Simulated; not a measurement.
**Band extrema and thermoelectric coefficients of AgI**

How do electrons and holes move in AgI? Find the band edges, their curvature and the transport coefficients against doping.

Calculated with an electronic-structure code; DFT LDA, scalar-relativistic, plane waves, norm-conserving pseudopotentials.

## (1) The structure

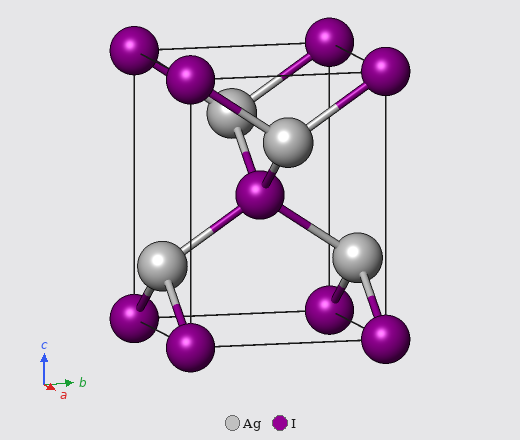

Start, viewed slightly off an axis; silver light grey, iodine purple. This picture shows the conventional cell, with its axes. Some periodic images of atoms are drawn too.

## (2) A first look on a coarse mesh

A coarse mesh with broad smearing shows cheaply whether there is a gap and how far the cell is from rest. The later settings follow from it.

input.yaml

```yaml
crystal:
  lattice:
    - [-2.39458, 2.39458, 3.194773]
    - [2.39458, -2.39458, 3.194773]
    - [2.39458, 2.39458, -3.194773]
  atoms:
    - { symbol: Ag, position: [0.25, 0.75, 0.5] }
    - { symbol: I, position: [0.0, 0.0, 0.0] }
kpoints:
  mp_grid: { grid: [6, 6, 6] }
hamiltonian:
  xc: lda
  pseudopotentials: { kind: nc }
scf:
  occupations: { method: gaussian, width: 0.1 }
output:
  forces: true
  stress: true
  eigenvalues: true
```

The run is started by

```console
$ dft run input.yaml --threads 4 --pin off --max-ram 9216MiB --backend cpu --events-out ev --progress --plain --runs-dir out
```

Numbers of over 12 decimals in the logs are rounded to 6 here.

Output:

```text
Engine: dft, x86_64-unknown-linux-gnu
Pseudopotentials: kind: nc
Pseudopotential: Ag, nc, valence charge 19, recommended cutoff 1170.089609 eV (normal), Ag.nc.paw (PseudoDojo's, or run here from an input of PseudoDojo's)
Pseudopotential: I, nc, valence charge 7, recommended cutoff 952.398519 eV (normal), I.nc.paw (PseudoDojo's, or run here from an input of PseudoDojo's)
Functional definition: SPW92
  exchange = slater_x
  correlation = pw_c
Crystal: 2 atoms, lattice volume = 73.275 Å³
Basis set: ecut = 1170.089609 eV, 6605 PW (Γ)
Bands: 17, of which v1, the nominal top of the filled ones, is band 13 counted from 1 (12 counted from 0)
Symmetry: 8 space group operations
Space group: I-4m2 (ITA 119), of the structure as read, at distance tolerance 4.2e-5 Å
k-points: 30 of 216 (time reversal used)
Non-local potential: Ag, projectors of the file, l = 0: 2, l = 1: 2, l = 2: 2
Non-local potential: I, projectors of the file, l = 0: 2, l = 1: 2, l = 2: 2, l = 3: 2
Initial density: superposition of atomic densities (chi_scale 0.1, normalization cell, long waves kept (reshape's long-wave potential 0.00 eV rms))
Initial wavefunctions: pseudopotential atomic-orbital guess
Functional: x = slater, c = lda
SCF iter   1: F=—  HF=-4571.922296 eV  |F-HF|=—  |Δ(HF+E_count)|=         —  Δρ=2.44e-2  dr2=5.67e-1  ethr=3.10e-3  ⟨swp⟩=5.2  Hψ=2623  notcnv=0
preconditioner: auto → none  [insulator: Δε(μ)=0.933 eV  Ē_g=9.544 eV  σ=0.100 eV  W_gap=1.00  n_scr=14 (ndim 8)  ℏωp=18.4 eV  f_vac=0.147  D(μ)=0.00/eV (n_scr^D=0)  ε∞_Penn≈4.7]
SCF iter   2: F=—  HF=-4571.786100 eV  |F-HF|=—  |Δ(HF+E_count)|=   1.36e-1  Δρ=1.44e-2  dr2=1.49e-1  ethr=2.18e-3  ⟨swp⟩=4.0  Hψ=1424  notcnv=0
SCF iter   3: F=—  HF=-4571.744485 eV  |F-HF|=—  |Δ(HF+E_count)|=   4.16e-2  Δρ=3.43e-3  dr2=5.66e-3  ethr=5.75e-4  ⟨swp⟩=2.7  Hψ=1141  notcnv=0
SCF iter   4: F=—  HF=-4571.743105 eV  |F-HF|=—  |Δ(HF+E_count)|=   1.38e-3  Δρ=1.01e-3  dr2=3.92e-4  ethr=2.18e-5  ⟨swp⟩=2.4  Hψ=878  notcnv=0
SCF iter   5: F=—  HF=-4571.743038 eV  |F-HF|=—  |Δ(HF+E_count)|=   6.70e-5  Δρ=1.53e-4  dr2=5.81e-6  ethr=1.51e-6  ⟨swp⟩=3.0  Hψ=921  notcnv=0
SCF iter   6: F=—  HF=-4571.742976 eV  |F-HF|=—  |Δ(HF+E_count)|=   6.28e-5  Δρ=1.61e-5  dr2=1.06e-7  ethr=2.24e-8  ⟨swp⟩=2.6  Hψ=810  notcnv=0
SCF iter   7: F=-4571.742976 eV  HF=-4571.742976 eV  |F-HF|=1.57e-9  |Δ(HF+E_count)|=   2.95e-8  Δρ=3.36e-6  dr2=3.35e-9  ethr=3.85e-10  ⟨swp⟩=7.0  Hψ=2731  notcnv=0
SCF 1 converged in 7 iterations: F = -4571.742976 eV  dr2 = 3.35e-9
SCF converged after 7 iterations
Free energy (F): -4571.742976 eV
Harris-Foulkes:  -4571.742976 eV  (|F-HF|=1.57e-9)
Internal energy: -4571.742976 eV  (E = F + TS)
E sigma→0 (E₀):  -4571.742976 eV
Fermi energy:    4.965003 eV
--- Per-component energies (eV) ---
  E_band       = -454.815672
  E_kinetic    = 1529.506404
  E_local      = -4814.570127  (includes V_loc(G=0)·N_el)
  E_nonlocal   = -9.870695
  E_hartree    = 1726.477024
  E_xc         = -733.822589
  E_vxc        = -612.831846  (∫ρ·V_xc dr)
  E_ewald      = -2269.462993
  E_smearing   = -0.000000  (= −TS)
  E_closure    = -0.000000  (closes the sum)
  Σ components = -4571.742976   (vs F -4571.742976, Δ=0.00e0)
--- Forces (eV/Å), atoms counted from 1 ---
  atom   1  Ag    -0.00000000    -0.00000000    -0.00000000
  atom   2  I      0.00000000     0.00000000     0.00000000
  max |Σ_I F_I| component: 1.11e-16 eV/Å
--- Stress (GPa, compression-positive) ---
       -4.213893       0.000000      -0.000000
        0.000000      -4.213893       0.000000
       -0.000000       0.000000      -3.549424
  P = ⅓ Tr σ = -3.9924 GPa (-39.924 kbar)
--- Band table (eV; the first three rows and the last of 30) ---
  k-point 0: bands = [... 9 lower, 1.6129, 4.3785, 4.3785, 4.4648, 5.4652, 10.1716, 10.1716, 10.2340]
  k-point 1: bands = [... 9 lower, 1.6208, 3.4603, 3.9403, 4.0827, 6.7150, 9.3060, 10.7184, 10.9637]
  k-point 2: bands = [... 9 lower, 1.6529, 2.5021, 3.1577, 3.3465, 7.9638, 8.4228, 11.6246, 12.0839]
  k-point 29: bands = [... 9 lower, 1.7204, 2.1216, 2.7630, 2.7630, 7.8754, 7.9231, 12.7310, 13.5990]
```

Elapsed: 16 s, on 4 threads of Intel Xeon at 2.50GHz (Skylake/Cascade Lake), shared host; peak memory 0.48 GiB.

Numbers from this step:

```yaml
free_energy: -4571.7430 eV
pressure: -3.992 GPa
energy_per_atom: -2285.8715 eV
volume_per_atom: 36.64 Å³/atom
vbm_k: 0, 0, 0
cbm_k: 0, 0, 0
gap_on_the_ground_state_mesh: 1.000 eV
direct_gap_on_the_ground_state_mesh: 1.000 eV
```

The cell starts stretched (-4.0 GPa), and the mesh shows a gap of 1.00 eV.

## (3) Relaxation

Gaps and masses hang on the geometry, which is therefore relaxed at this level first.

input.yaml, the sections that differ from step 2:

```yaml
kpoints:
  mp_grid: { grid: [8, 8, 8] }
scf:
  occupations: { method: gaussian, width: 0.02 }
relax:
  adjacent_minimum: "off"
  f_tol: 0.005
  max_steps: 80
  cell: { stress_tol: 0.05 }
# crystal, hamiltonian, output: as in step 2
```

Output:

```text
[...]
Crystal: 2 atoms, lattice volume = 73.275 Å³
Basis set: ecut = 1170.089609 eV, 6605 PW (Γ)
Bands: 17, of which v1, the nominal top of the filled ones, is band 13 counted from 1 (12 counted from 0)
Symmetry: 8 space group operations
[...]
k-points: 59 of 512 (time reversal used)
[...]
SCF iter   1: F=—  HF=-4571.923696 eV  |F-HF|=—  |Δ(HF+E_count)|=         —  Δρ=2.44e-2  dr2=5.68e-1  ethr=3.10e-3  ⟨swp⟩=5.1  Hψ=5235  notcnv=0
[...]
SCF iter   7: F=-4571.744076 eV  HF=-4571.744076 eV  |F-HF|=7.12e-10  |Δ(HF+E_count)|=   3.33e-8  Δρ=2.97e-6  dr2=2.40e-9  ethr=3.80e-10  ⟨swp⟩=3.4  Hψ=4322  notcnv=0
SCF 1 converged in 7 iterations: F = -4571.744076 eV  dr2 = 2.40e-9
relax step   1: F+E_penalty+E_count = -4571.74407592 eV  Δ(F+E_penalty+E_count) = +0.000e0 eV  max|allowed force component| = 1.110e-16 eV/Å  Δτ_max = 0.0000 Å  P = -4.002 GPa  Ω = 73.275 Å³  (7 SCF iters, dr2 threshold 1.00e-7 eV, accepted)
Crystal: 2 atoms, lattice volume = 63.681 Å³
Basis set: ecut = 1170.089609 eV, 5817 PW (Γ)
[...]
iter 1 solved again at ethr=2.53e-5 eV; its pass at ethr=3.10e-3 eV (dr2=6.57e-3 eV) is discarded
[...]
SCF iter   6: F=-4571.883789 eV  HF=-4571.883789 eV  |F-HF|=1.80e-9  |Δ(HF+E_count)|=   8.04e-8  Δρ=3.55e-6  dr2=3.63e-9  ethr=7.69e-10  ⟨swp⟩=6.9  Hψ=5214  notcnv=0
SCF 2 converged in 6 iterations: F = -4571.883789 eV  dr2 = 3.63e-9
relax step   2: F+E_penalty+E_count = -4571.88378865 eV  Δ(F+E_penalty+E_count) = -1.397e-1 eV  max|allowed force component| = 1.943e-16 eV/Å  Δτ_max = 0.0000 Å  P = +0.047 GPa  Ω = 63.681 Å³  energy of the carried Pulay correction = +7.584e-4 eV  (6 SCF iters, dr2 threshold 2.00e-7 eV, accepted)
Crystal: 2 atoms, lattice volume = 63.770 Å³
[...]
SCF iter   4: F=-4571.884419 eV  HF=-4571.884419 eV  |F-HF|=5.44e-10  |Δ(HF+E_count)|=   1.58e-7  Δρ=2.30e-6  dr2=2.18e-9  ethr=7.13e-10  ⟨swp⟩=4.3  Hψ=4599  notcnv=0
SCF 3 converged in 4 iterations: F = -4571.884419 eV  dr2 = 2.18e-9
relax step   3: F+E_penalty+E_count = -4571.88441916 eV  Δ(F+E_penalty+E_count) = -6.305e-4 eV  max|allowed force component| = 1.943e-16 eV/Å  Δτ_max = 0.0000 Å  P = +0.002 GPa  Ω = 63.770 Å³  energy of the carried Pulay correction = +7.510e-4 eV  (4 SCF iters, dr2 threshold 1.85e-7 eV, accepted)
[...]
relax step   4: F+E_penalty+E_count = -4571.88603067 eV  Δ(F+E_penalty+E_count) = -1.612e-3 eV  max|allowed force component| = 1.943e-16 eV/Å  Δτ_max = 0.0000 Å  P = +0.027 GPa  Ω = 63.780 Å³  energy of the carried Pulay correction = +7.511e-4 eV  (5 SCF iters, dr2 threshold 9.66e-8 eV, accepted)
[...]
relax step   5: F+E_penalty+E_count = -4571.88604965 eV  Δ(F+E_penalty+E_count) = -1.898e-5 eV  max|allowed force component| = 1.943e-16 eV/Å  Δτ_max = 0.0000 Å  P = -0.003 GPa  Ω = 63.826 Å³  energy of the carried Pulay correction = +7.471e-4 eV  (6 SCF iters, accepted)
[...]
SCF iter   5: F=-4571.885732 eV  HF=-4571.885732 eV  |F-HF|=3.64e-12  |Δ(HF+E_count)|=  5.46e-12  Δρ=5.48e-8  dr2=6.85e-13  ethr=1.00e-12  ⟨swp⟩=7.8  Hψ=5880  notcnv=0
SCF 6 converged in 5 iterations: F = -4571.885732 eV  dr2 = 6.85e-13
relax step   6: F+E_penalty+E_count = -4571.88573236 eV  Δ(F+E_penalty+E_count) = +3.173e-4 eV  max|allowed force component| = 1.943e-16 eV/Å  Δτ_max = 0.0000 Å  P = -0.012 GPa  Ω = 63.826 Å³  stress off target by 1.29e-2 GPa  SCF on the basis re-selected at this cell (its energy is not comparable with the rows above)  (5 SCF iters)
basis re-selected at this cell: Δ(F+E_penalty+E_count) = +3.173e-4 eV, ΔP = -0.009 GPa vs the last step (what re-selecting the basis moved, of the pressure what is left beyond the Pulay correction that the steps carried, after the strain that the cell walked since its last selection, with what the two solves' SCF thresholds leave and, on support functions, any second-order correction that the steps lacked; it is no m [...]
SCF converged after 5 iterations
Free energy (F): -4571.885732 eV
[...]
Internal energy: -4571.885732 eV  (E = F + TS)
E sigma→0 (E₀):  -4571.885732 eV
Fermi energy:    6.839091 eV
[...]
--- Stress (GPa, compression-positive) ---
       -0.012859       0.000000       0.000000
        0.000000      -0.012859       0.000000
        0.000000       0.000000      -0.009453
  P = ⅓ Tr σ = -0.0117 GPa (-0.117 kbar)
--- Band table (eV; the first three rows and the last of 59) ---
  k-point 0: bands = [... 9 lower, 2.8762, 6.3112, 6.3112, 6.3121, 7.3660, 11.8466, 11.8466, 11.8473]
  k-point 1: bands = [... 9 lower, 2.8910, 5.5566, 5.9726, 5.9738, 8.3526, 11.1852, 12.3058, 12.3073]
  k-point 2: bands = [... 9 lower, 2.9273, 4.6445, 5.2440, 5.2456, 9.5739, 10.3030, 13.4455, 13.4493]
  k-point 58: bands = [... 9 lower, 3.0074, 3.3812, 4.2557, 4.2557, 9.5342, 9.9712, 14.8146, 16.0432]
--- Relaxed structure (5 steps of the walk, 5 accepted, 1 SCFs on fresh bases) ---
  F+E_penalty+E_count = -4571.88573236 eV   max|allowed force component| = 1.943e-16 eV/Å   (the final SCF, on the basis selected at the relaxed cell)
  cell:  # Å, volume = 63.8260 Å³
    - [-2.243221, 2.243221, 3.170980]
    - [2.243221, -2.243221, 3.170980]
    - [2.243221, 2.243221, -3.170980]
  atoms:
    - { symbol: Ag, position: [0.250000, 0.750000, 0.500000] }
    - { symbol: I, position: [0, 0, 0] }
```

The job ended after 4 min (4 threads; peak memory 0.65 GiB; 6.3 min of CPU time).

Step by step:

| step | energy less that of the first step (eV) | largest force component (eV/Å) | pressure (GPa) | volume (Å³) |
| --- | --- | --- | --- | --- |
| 1 | 0.0000 | 0.0000 | -4.00 | 73.28 |
| 2 | -0.1397 | 0.0000 | 0.05 | 63.68 |
| 3 | -0.1403 | 0.0000 | 0.00 | 63.77 |
| 4 | -0.1420 | 0.0000 | 0.03 | 63.78 |
| 5 | -0.1420 | 0.0000 | 0.00 | 63.83 |
| 6* | -0.1417 | 0.0000 | -0.01 | 63.83 |

Relaxation steps marked * repeat the geometry before them on a plane-wave basis chosen anew for their cell, so energy and pressure can jump there.

The run keeps the 8 symmetry operations that it works with, so distortions that break them were not tested.

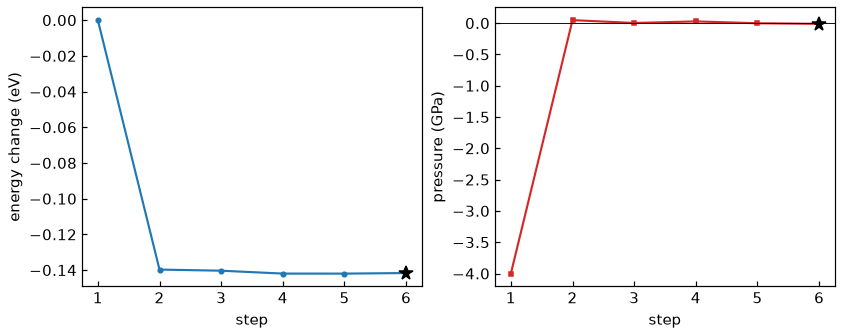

Energy and pressure along the relaxation. Stars mark steps on a basis chosen anew.

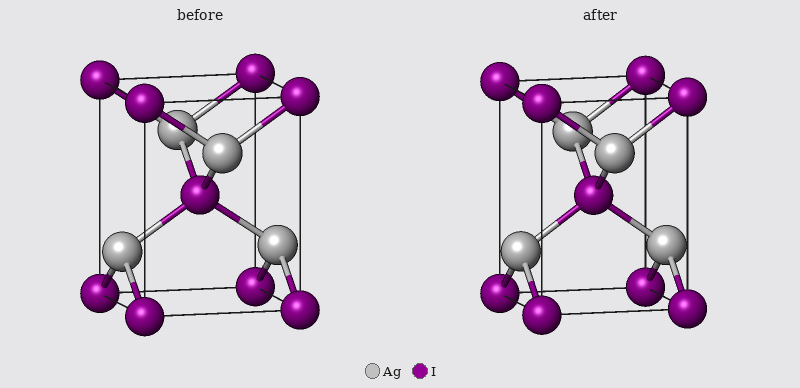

The structure before and after the relaxation, drawn at the same scale.

| cell as run | before | after | change |
| --- | --- | --- | --- |
| a (Å) | 4.656 | 4.485 | -3.7 % |
| b (Å) | 4.656 | 4.485 | -3.7 % |
| c (Å) | 4.656 | 4.485 | -3.7 % |
| α (°) | 118.09 | 119.99 | +1.6 % |
| β (°) | 118.09 | 119.99 | +1.6 % |
| γ (°) | 93.34 | 90.03 | -3.5 % |
| volume (Å³/atom) | 36.64 | 31.91 | -12.9 % |

Final coordinates:

```
Ag I
1.0
    -2.24322    2.24322    3.17098
     2.24322   -2.24322    3.17098
     2.24322    2.24322   -3.17098
Ag I
1 1
Direct
  0.25000 0.75000 0.50000
  0.00000 0.00000 0.00000
```

Numbers from this step:

```
free energy                         : -4571.8857 eV
pressure                            : -0.01172 GPa
energy per atom                     : -2285.9429 eV
volume per atom                     : 31.91 Å³/atom
gap on the ground-state mesh        : 1.054 eV
direct gap on the ground-state mesh : 1.054 eV
```

The relaxation ends with a pressure of -0.01 GPa.

## (4) Relaxation

This relaxation starts from the cell in which the run before ended, with a plane-wave basis chosen for that cell.

input.yaml, the sections that differ from step 3:

```yaml
crystal:
  lattice:
    - [-2.2432210774, 2.2432210774, 3.1709798921]
    - [2.2432210774, -2.2432210774, 3.1709798921]
    - [2.2432210774, 2.2432210774, -3.1709798921]
  atoms:
    - { symbol: Ag, position: [0.25, 0.75, 0.5] }
    - { symbol: I, position: [0.0, 0.0, 0.0] }
# kpoints, hamiltonian, scf, output, relax: as in step 3
```

Output:

```text
[...]
Crystal: 2 atoms, lattice volume = 63.826 Å³
Basis set: ecut = 1170.089609 eV, 5817 PW (Γ)
Bands: 17, of which v1, the nominal top of the filled ones, is band 13 counted from 1 (12 counted from 0)
Symmetry: 8 space group operations
[...]
k-points: 59 of 512 (time reversal used)
[...]
k-point 58: bands = [... 9 lower, 3.0074, 3.3812, 4.2557, 4.2557, 9.5342, 9.9712, 14.8146, 16.0432]
--- Relaxed structure (1 steps of the walk, 1 accepted, 1 SCFs on fresh bases) ---
[...]
cell:  # Å, volume = 63.8260 Å³
    - [-2.2432210774, 2.2432210774, 3.1709798921]
    - [2.2432210774, -2.2432210774, 3.1709798921]
    - [2.2432210774, 2.2432210774, -3.1709798921]
  atoms:
    - { symbol: Ag, position: [0.250000, 0.750000, 0.500000] }
    - { symbol: I, position: [0.0, 0.0, 0.0] }
[key lines of the parts left out:]
SCF converged after 4 iterations
Free energy (F): -4571.885732 eV
Fermi energy:    6.839091 eV
P = ⅓ Tr σ = -0.0117 GPa (-0.117 kbar)
```

Wall time 60 s (4 threads); peak memory 0.6 GiB.

Little changed from the start: no atom moved by 0.005 Å and no cell edge by 0.1 %.

Numbers from this step:

| Item | Value |
| --- | --- |
| pressure | -0.01173 GPa |

## (5) Tight relaxation

The runs that follow take small differences, which need a base closer to rest than an ordinary relaxation gives.

input.yaml, the sections that differ from step 4:

```yaml
scf:
  occupations: { method: fixed }
relax:
  adjacent_minimum: "off"
  f_tol: 0.001
  max_steps: 60
  cell: { stress_tol: 0.01 }
# crystal, kpoints, hamiltonian, output: as in step 4
```

Output:

```text
[...]
Crystal: 2 atoms, lattice volume = 63.826 Å³
Basis set: ecut = 1170.089609 eV, 5817 PW (Γ)
Bands: 17, of which v1, the nominal top of the filled ones, is band 13 counted from 1 (12 counted from 0)
Symmetry: 8 space group operations
[...]
k-points: 59 of 512 (time reversal used)
[...]
k-point 58: bands = [... 9 lower, 3.0114, 3.3853, 4.2603, 4.2603, 9.5393, 9.9773, 14.8218, 16.0508]
--- Relaxed structure (2 steps of the walk, 2 accepted, 1 SCFs on fresh bases) ---
[...]
cell:  # Å, volume = 63.7999 Å³
    - [-2.242858, 2.242858, 3.170709]
    - [2.242858, -2.242858, 3.170709]
    - [2.242858, 2.242858, -3.170709]
  atoms:
    - { symbol: Ag, position: [0.250000, 0.750000, 0.500000] }
    - { symbol: I, position: [0, 0, 0] }
[key lines of the parts left out:]
SCF converged after 5 iterations
Free energy (F): -4571.885733 eV
Fermi energy:    6.318096 eV
P = ⅓ Tr σ = 0.0052 GPa (0.052 kbar)
```

It took 88 s on 4 threads; peak memory 0.6 GiB; 2.8 min of CPU time.

Little changed from the start: no atom moved by 0.005 Å and no cell edge by 0.1 %.

This step gave:

```yaml
pressure: 0.005200 GPa
volume_per_atom: 31.90 Å³/atom
```

(Part 1 of 3 ends here.)

[Launcher and loader lines and one remark on files are left out of these logs.]

[Logs are printed without paths, hosts, clocks, repeated set-up lines and the standing remarks that a program may print on its own settings, such as how far it seeks lower states.]

[Hosts, paths, dates, database ids (printed as entryN), source tags and the programs' standing remarks are cut or masked in the printed files.]
